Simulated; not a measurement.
# Osmium, hcp: HSE06 at the PBE geometry

Aim: see what exact exchange does to the levels, and what it costs. Spin polarisation is left out. The geometry was relaxed under PBE beforehand and is kept. Exact exchange is dear, so the k-mesh is coarse, and PBE is run on the same mesh for comparison.

Computed with an electronic-structure code (DFT, plane waves (420 eV) with PBE-made PAW files, scalar-relativistic; functionals as named at each step, unless a step says otherwise).

**Experimental background.**

Rietveld refinement of room-temperature powder X-ray diffraction gives a = 2.7332 ± 0.0001 Å and c = 4.3182 ± 0.0001 Å for osmium metal present as a minor phase in a CsOs₂O₆ sample [2]. Zero-point motion and thermal expansion make these lengths larger than those of a static lattice, together by roughly 0.2%.

The E₂g optical phonon at the zone centre lies at 164.9 ± 0.1 cm⁻¹ at room temperature. This is the zero-pressure limit of a quadratic fit to Raman data from a high-purity single crystal in a diamond anvil cell, excited at 514 nm; some runs at 647 nm gave the same frequencies within uncertainty [1]. The initial pressure slope is 0.73 ± 0.05 cm⁻¹/GPa, with a quadratic term of −0.008 cm⁻¹/GPa² [1]. With a bulk modulus of 400 GPa taken from earlier work, the slope yields a mode Grüneisen parameter of 1.77 ± 0.12, significantly above an estimate from a previous experiment up to 4 GPa [1].

An Os L₃-edge EXAFS fit to a metal foil, with twelve neighbours in one shell, gives an Os–Os distance of 2.69 Å [3]. It merges the two slightly different neighbour distances of the hcp lattice, so the lattice constants are the sharper test.

Sources

[1] "Raman scattering in osmium under pressure" (2005, arXiv:cond-mat/0503272)
[2] "Specific Heat of the beta-Pyrochlore Oxide Superconductors CsOs2O6 and RbOs2O6" (2005, arXiv:cond-mat/0501736)
[3] "Non-trivial Topological Surface States Regulation of 1T-OsCoTe$_2$ Enables Selective C-C Coupling for Highly Efficient Photochemical CO$_2$ Reduction Toward C$_{2+}$ hydrocarbons" (2024, arXiv:2408.11369)

This is context; the session makes no direct comparison.

## (1) The starting structure

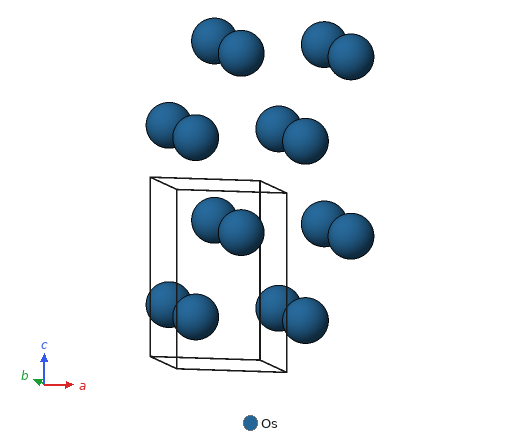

The structure, seen slightly off an axis (osmium blue). 2×2×2 cells are drawn. Any atoms on the faces are drawn again on the opposite ones.

Structure file:

```
CELL_PARAMETERS angstrom
2.75593 0.00000 0.00000
-1.37796 2.38670 0.00000
0.00000 0.00000 4.34265
ATOMIC_POSITIONS crystal
Os 0.33333 0.66667 0.25000
Os 0.66667 0.33333 0.75000
```

## (2) PBE, coarse mesh

The run with PBE.

The input, input.yaml:

```yaml
crystal:
  lattice:
    - [2.755929413, 0.0, 0.0]
    - [-1.3779647065, 2.3867048827, 0.0]
    - [0.0, 0.0, 4.3426533307]
  atoms:
    - { symbol: Os, position: [0.3333333333, 0.6666666667, 0.25] }
    - { symbol: Os, position: [0.6666666667, 0.3333333333, 0.75] }
hamiltonian:
  xc: pbe
  pseudopotentials:
    kind: paw
    paw:
      Os: "pseudopotentials/Os.paw"
basis:
  ecutwfc: 420
  fft_grid_basis: typed
kpoints:
  mp_grid: { grid: [7, 7, 4], shift: [0, 0, 0] }
magnetization:
  spin_polarized: false
scf:
  occupations: { method: fermi_dirac, width: 0.1 }
```

Log, shortened:

```text
Warning: RAYON_NUM_THREADS=4 ignored (pool sized by the plan → 4); use --threads N
[...]
Pseudopotentials: kind: paw
Pseudopotential: Os, paw, valence charge 16, recommended cutoff 420 eV (normal), <dir>
Functional definition: PBE
[...]
Crystal: 2 atoms, lattice volume = 28.564 Å³
Basis set: ecut = 420 eV, 573 PW (Γ)
Bands: 20, of which v1, the nominal top of the filled ones, is band 16 counted from 1 (15 counted from 0)
Symmetry: 24 space group operations
Space group: P63/mmc (ITA 194), of the structure as read, at distance tolerance 3.1e-5 Å
k-points: 24 of 196
[...]
SCF iter   1: F=—  HF=-22769.058820 eV  |F-HF|=—  |Δ(HF+E_count)|=         —  Δρ=1.03e-2  dr2=1.36e-2  ethr=1.77e-3  ⟨swp⟩=4.7  Hψ=1855  notcnv=0
[...]
SCF iter   6: F=-22769.061502 eV  HF=-22769.061502 eV  |F-HF|=2.91e-11  |Δ(HF+E_count)|=   1.87e-9  Δρ=2.16e-6  dr2=5.84e-10  ethr=6.75e-11  ⟨swp⟩=1.0  Hψ=1473  notcnv=0
[...]
SCF converged after 6 iterations
Free energy (F): -22769.061502 eV
[...]
E sigma→0 (E₀):  -22769.029784 eV
Entropy (-TS):   -0.063436 eV (-31.718 meV/atom)
Fermi energy:    25.375756 eV
[...]
```

It took 0.52 s on 4 threads of an Arm CPU, shared host; peak memory 0.33 GiB.

## (3) HSE06, coarse mesh

The run with HSE06.

input.yaml, as its differences from that of step 2:

```diff
@@ -9,3 +9,3 @@
 hamiltonian:
-  xc: pbe
+  xc: hse06
   pseudopotentials:
```

Log, shortened:

```text
Warning: RAYON_NUM_THREADS=4 ignored (pool sized by the plan → 4); use --threads N
[...]
Pseudopotentials: kind: paw
Pseudopotential: Os, paw, valence charge 16, recommended cutoff 420 eV (normal), <dir>
Functional definition: HSE06
[...]
Crystal: 2 atoms, lattice volume = 28.564 Å³
Basis set: ecut = 420 eV, 573 PW (Γ)
Bands: 20, of which v1, the nominal top of the filled ones, is band 16 counted from 1 (15 counted from 0)
Symmetry: 24 space group operations
Space group: P63/mmc (ITA 194), of the structure as read, at distance tolerance 3.1e-5 Å
k-points: 24 of 196
[...]
SCF iter   1: F=—  HF=-22769.067804 eV  |F-HF|=—  |Δ(HF+E_count)|=         —  Δρ=1.33e-2  dr2=3.44e-2  ethr=1.77e-3  ⟨swp⟩=4.9  Hψ=1767  notcnv=0
[...]
Frozen-core exchange: fock
[...]
SCF 2 stopped early in 6 iterations: F = -22771.664114 eV  dr2 = 8.54e-7
hybrid outer 1: dexx = +3.423e-3 eV, tail = 8.19e-6 eV
[...]
Frozen-core exchange: fock
[...]
hybrid SCF converged: 2 outer / 8 inner (+7 warm-up), last move |dexx| = 2.11e-7 eV, tail = 1.21e-7 eV
Stability not checked: this state was not tested for a lower state beside it, because the functional holds exact exchange (a hybrid, or Hartree-Fock), whose exchange loop this test does not read (fock_operator; see scf.lower_state_search)
Free energy (F): -22771.664139 eV
Frozen-core exchange: fock
[...]
E sigma→0 (E₀):  -22771.637160 eV
Entropy (-TS):   -0.053958 eV (-26.979 meV/atom)
Fermi energy:    25.136099 eV
[...]
--- Band table (eV; the first three rows and the last of 24) ---
  k-point 0: bands = ["-65.8151", "-65.6830", "-24.5117", "-23.4378", "-23.4378", "-23.2361", "-23.2361", "-23.2036", "13.1167", "16.4922", "21.5711", "21.5711", "21.9225", "22.5016", "22.5016", "23.1383", "23.1383", "24.9069", "27.0862"]
[...]
  guard bands above this table: 1 of the run's 20 bands, where the rule asks 2: the bands that hold charge and the lowest empty level above them stay in the table. The solve was not asked for them (output.publish_guard_bands: true or output.eigenvalues: true publishes all)
```

It took 8.3 s on 4 threads of an Arm CPU, shared host; peak memory 0.96 GiB.

## (4) The functionals compared

```tsv
functional	gap on the mesh	Fermi energy (eV)	SCF cycles	exchange loops	CPU time
PBE	none (levels filled in part)	25.376	6	-	1.2 s
HSE06	none (levels filled in part)	25.136	15	2	23 s
```

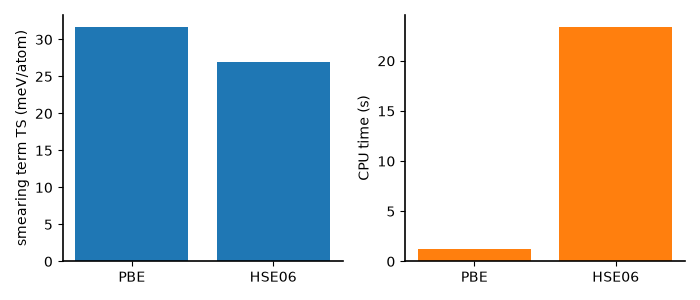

Smearing term and CPU time by functional.

## (5) What came out

| quantity | value |
| --- | --- |
| PBE: gap | none (levels filled in part) |
| HSE06: gap | none (levels filled in part) |
| HSE06: SCF cycles, exchange loops | 15, 2 |
| HSE06: CPU time over that of PBE | 20 |

In words: Neither PBE nor HSE06 shows a clean gap on this mesh. The hybrid took 20 times as much CPU time as PBE on the same settings. HSE06 needed 2 outer loops of the exchange operator. The total energies in the logs cannot be compared from one functional to another.
